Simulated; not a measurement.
# Sb_Ga in GaN (P6_3mc), charge +2, part 2 of 2

One charge state (+2) of a substitutional impurity in GaN (P6_3mc), run in a cell of 72 host atoms with 1 Ga taken out and 1 Sb put in.

Plane-wave PAW DFT, r2SCAN; relaxation and single points of a defect supercell at fixed charge in a uniform background.

So far: Set-up; Relaxation, r2SCAN.

## Step 3: Single point on the relaxed structure

Level of this step: plane-wave PAW DFT, r2SCAN; single point of a charged defect supercell on the structure relaxed with r2SCAN; PAW set soft_1.

Defect states can disperse in a cell of this size, so the energy is taken again at a 2×2×2 shifted mesh, on the relaxed structure. This run also reports how far each state near the gap is spread.

The sampling is now a 2×2×2 shifted mesh.

Contents of qp2.point/input.yaml:

```yaml
crystal:
  checkpoint: "../qp2.relax.run"
  host: checkpoint
total_charge: 2
basis:
  ecutwfc: 500
  xc_grid: 2
hamiltonian:
  xc: r2scan
  pseudopotentials: { kind: paw, paw: { folder: soft_1 } }
kpoints:
  mp_grid: { grid: [2, 2, 2], shift: [0.5, 0.5, 0.5] }
scf:
  occupations: { method: fermi_dirac, width: 0.01 }
  max_iter: 60
output:
  forces: true
  eigenvalues: true
  charged_corrections:
    epsilon: [5.83, 5.83, 6.02]
    static_epsilon: [10.1, 10.1, 11.19]
    defect_position: [0.444444, 0.555556, 0.499553]
  eigenstates: { localisation: true }
  populations: true
  band_densities: [{ bands: [v1, v1] }, { bands: [c1, c1] }]
  write_density: true
  write_potential: true
  volumetric_format: npy
checkpoint:
  read: "../qp2.relax.run"
  write: "../qp2.point.run"
  compress: false
  write_wavefunctions: false
  write_every: 100000
```

Run with:

```sh
$ dft run input.yaml --threads 4 --pin off --max-ram 15073MiB --backend cpu --events-out ev --progress --plain --runs-dir out
```

Numbers of over 12 decimals in the logs are rounded to 6 here.

The program printed:

```text
[...]
crystal.checkpoint: the structure is that of <dir>, a `relax` run, at its step 6: its result, under r2scan at a charge of 2 e; 72 atoms read, 0 with a starting moment; crystal.structure_sha256 for this input is
[...]
Crystal: 72 atoms, lattice volume = 818.845 Å³
Basis set: ecut = 500 eV, 20899 PW (Γ), exchange–correlation on 144×144×160 points (8 copies of the dense FFT grid, shifted against one another)
Bands: 396, of which v1, the nominal top of the filled ones, is band 324 counted from 1 (323 counted from 0)
Symmetry: 1 space group operations
[...]
k-points: 4 of 8 (time reversal used)
[...]
Stability of the state it starts from, as read at its close in the unpolarized treatment: not read negative (Ritz values of 1 − χ₀K, real part plus size of imaginary part, from 0.98 to 1.4, by its mixing steps under no symmetry)
[...]
SCF iter   7: F=-153078.173741 eV  HF=-153078.173741 eV  |F-HF|=5.42e-8  |Δ(HF+E_count)|=   3.23e-7  Δρ=3.36e-6  dr2=9.58e-8  dr2_τ=1.39e-8  ethr=1.54e-11  ⟨swp⟩=9.5  Hψ=12761  notcnv=0
SCF 1 converged in 7 iterations: F = -153078.173741 eV  dr2 = 9.58e-8
[...]
SCF converged after 7 iterations
Free energy (F): -153078.173741 eV
[...]
Internal energy: -153078.173741 eV  (E = F + TS)
E sigma→0 (E₀):  -153078.173741 eV
Fermi energy:    10.959928 eV
[...]
--- Forces (eV/Å), atoms counted from 1 ---
  atom   1  Ga    -0.01304951     0.00228546     0.00678353
  atom   2  Ga    -0.00629474    -0.02491715     0.00515783
  [... 7 atoms left out ...]
  atom  10  Ga     0.00375696    -0.00674922    -0.00077945
  atom  11  N      0.05869400     0.09124163    -0.01085820
  [... 14 atoms left out ...]
  atom  26  Ga     0.00907286    -0.01834044     0.00575102
  [... 7 atoms left out ...]
  atom  34  Sb     0.00088381    -0.00432630    -0.00316792
  atom  35  N     -0.00736804     0.00847028    -0.00698835
  atom  36  N     -0.00825207     0.00704145     0.00150305
  [... 3 atoms left out ...]
  atom  40  N     -0.00234698     0.00017812    -0.02673458
  [... 1 atom left out ...]
  atom  42  Ga     0.00593777    -0.00498658     0.00025090
  atom  43  N     -0.04975201    -0.09043263    -0.01123985
  [... 29 atoms left out ...]
  max |Σ_I F_I| component: 8.64e-3 eV/Å
[...]
F Makov-Payne    = n/a  (the rows are of the electrons' constant alone; dft place-levels tells what screens the charge)
[...]
--- Band table (eV) ---
[...]
[... further k-points left out ...]
--- Löwdin populations: 72 sites ---
  site symbol       q [e]
     0     Ga     12.1263
     1     Ga     12.1425
  [... 7 atoms left out ...]
     9     Ga     12.1430
    10      N      5.8343
  [... 14 atoms left out ...]
    25     Ga     12.1428
  [... 7 atoms left out ...]
    33     Sb     13.0461
    34      N      5.8357
    35      N      5.8157
  [... 3 atoms left out ...]
    39      N      5.8377
  [... 1 atom left out ...]
    41     Ga     12.1430
    42      N      5.8344
  [... 29 atoms left out ...]
  spilling = 0.001803 (of n_electrons = 648.000000)
--- Band densities, each state counted as filled ---
  window                                       electrons  max residual (eV)  cut levels
  bands: [v1, v1]                               2.000000             3.2e-9           0
  bands: [c1, c1]                               2.000000             2.0e-4           0
```

Run time: 3.5 min. Hardware: 4 threads of Arm Neoverse V1, shared host; peak memory 7.2 GiB; 14 min of CPU time.

Under r2SCAN at a 2×2×2 shifted mesh the largest force component on this structure is 0.09 eV/Å.

From eigenstates.tsv, first k-point; energies on the run's zero. The participation number counts the atoms that a state is spread over, of 72; bands count from 0.

```tsv
spin	band	energy (eV)	occupation	participation	largest share on	share
both	318	8.980	2.00	42.4	N4	0.05
both	319	9.065	2.00	38.7	N39	0.06
both	320	9.069	2.00	42.4	N31	0.04
both	321	9.127	2.00	38.5	N31	0.04
both	322	9.329	2.00	43.2	N20	0.04
both	323	9.394	2.00	38.5	N55	0.05
both	324	12.650	0.00	10.3	Sb34	0.21
both	325	13.717	0.00	60.6	Sb34	0.04
both	326	14.131	0.00	27.3	Sb34	0.13
both	327	14.225	0.00	32.1	Sb34	0.11
both	328	14.371	0.00	55.5	Sb34	0.05
```

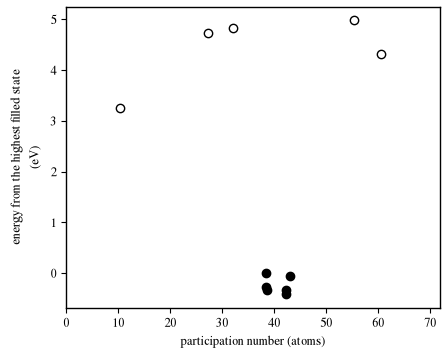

States next to the filling edge at the first k-point: energy against spread. Filled marks are occupied, open marks empty.

Under r2SCAN at the first k-point of a 2×2×2 shifted mesh, the highest filled state is spread over 38 of 72 atoms, and the lowest empty one, 3.26 eV above it, is spread over 10 of 72 atoms.

Valence electrons by atom (Löwdin), nearest atoms first, with the excess over far atoms of the same element, which can also hold differences between inequivalent host sites (the log counts sites from 0):

```tsv
atom	distance from the centre (Å)	electrons	excess
Sb34	0.01	13.046	-
N11	1.99	5.834	0.029
N35	1.99	5.836	0.030
N43	2.00	5.834	0.029
N40	2.00	5.838	0.032
N36	3.20	5.816	0.010
Ga2	3.24	12.143	0.015
Ga10	3.24	12.143	0.015
```

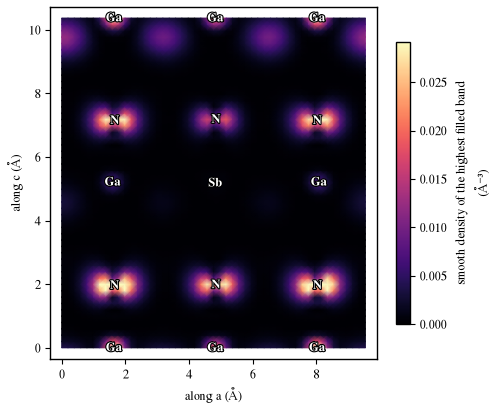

Smooth density of the highest filled band in the ac plane at fractional y = 0.556, through the centre, with atoms of Ga and N and Sb within 0.45 Å of it.

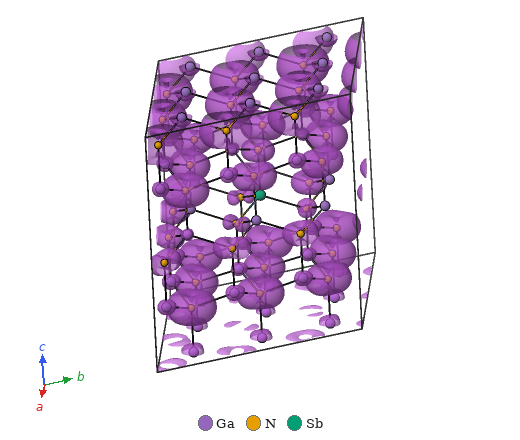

Surface of smooth density of the highest filled band = 0.0054 Å⁻³, which holds about 70 % of the integral of its size.

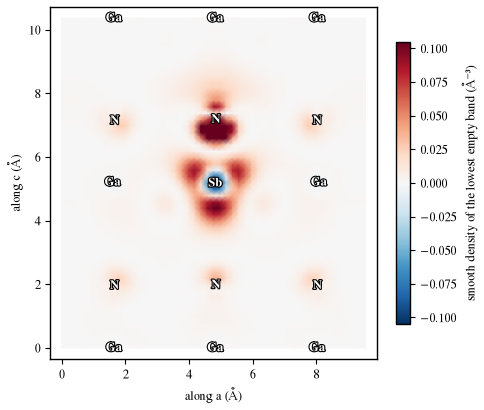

Smooth density of the lowest empty band in the ac plane at fractional y = 0.556, through the centre, with atoms of Ga and N and Sb within 0.45 Å of it.

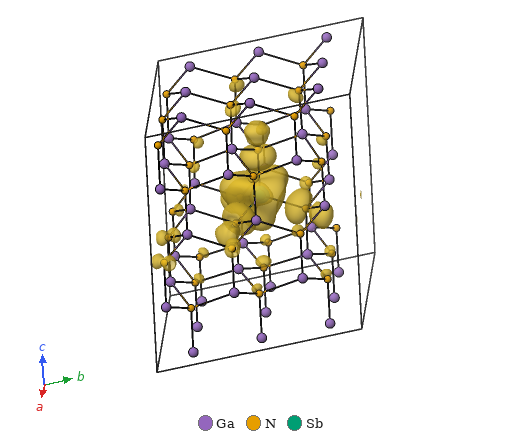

Surfaces of smooth density of the lowest empty band = ±0.018 Å⁻³, which hold about 50 % of the integral of its size. The two colours are the two signs.

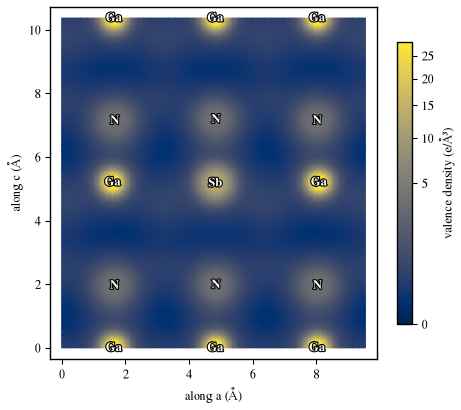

Valence density in the ac plane at fractional y = 0.556, through the centre, with atoms of Ga and N and Sb within 0.45 Å of it. It is the smooth field of the valence electrons, not physical close to the nuclei. The colour scale is stretched toward low values.

From the caveats of place-levels on the r2SCAN run of this state at a 2×2×2 shifted mesh, each cut to its opening words:

- charge +2: it parts from the run at its places by a charge that spreads by about 1.8 Å along one vector (1.4 Å or more is wide), by its potential at epsilon [5.83, 5.83, [...]
- charge +2: its alignment with the host at atomic sites is doubtful: the mean over the far sites moves by -0.0582 eV from their farther parts to their nearer, more than [...]
- charge +2: its displacements don't fall off away from the defect: farther atoms stand 0.011 Å off the host's places

## Step 4: Outcome

```yaml
charge: +2
total_moment: none, the run has no spin polarisation
energy_gained_in_the_first_finished_relaxation_of_this_state_as_set_up: 2.37 eV, from the randomly displaced start
largest_displacement_from_the_ideal_sites: 0.09 Å
neighbours_of_sb34: N 1.99, N 1.99, N 1.99, N 2.00, N 3.20, Ga 3.24, Ga 3.24, Ga 3.24, Ga 3.24, Ga 3.24, Ga 3.24, Ga 3.25, Ga 3.25, Ga 3.25 Å
move_of_sb34_off_its_site: 0.01 Å
highest_filled_state_at_the_first_k_point: spread over 38 of 72 atoms
lowest_empty_state_at_the_first_k_point: 3.26 eV above it, spread over 10 of 72 atoms
```

What this shows: At charge +2 the cell relaxes by 2.37 eV from its start (a figure that depends in part on that start) in its first finished relaxation; after the last one (r2SCAN) atoms stand up to 0.09 Å from the ideal sites; at the first k-point the highest filled state is spread over 38 of 72 atoms and the lowest empty one lies 3.26 eV above it. place-levels (r2SCAN) holds charge +2 at 0 μB, and puts (+2/+1) at 1.92 eV above the valence top, with a gap of 2.35 eV. The energy fell by 2.372 eV from the randomly displaced start; against the sites as typed, Ga41 ends farthest off, by 0.09 Å, once the mean shift is taken out. Against a neutral run at the same places, place-levels reads the difference in charge as wide (1.84 Å where it is widest against the cell, wide from 1.43 Å); the carrier so read can be that of either run. Limits: r2SCAN makes the gap too small and tends to spread out bound carriers; spin–orbit coupling, which can matter with heavy atoms, is left out.

[Logs are printed without paths, hosts, clocks, repeated set-up lines and the standing remarks that a program may print on its own settings, such as how far it seeks lower states.]

[Hosts, paths, dates, database ids (printed as entryN), source tags and the programs' standing remarks are cut or masked in the printed files.]

[A defect's name tells the site on which it was built; relaxed atoms can leave that site.]

[For some hosts the program warned that the k-mesh of the response run may be too coarse for force constants and the static dielectric constant; such warnings are not shown here.]
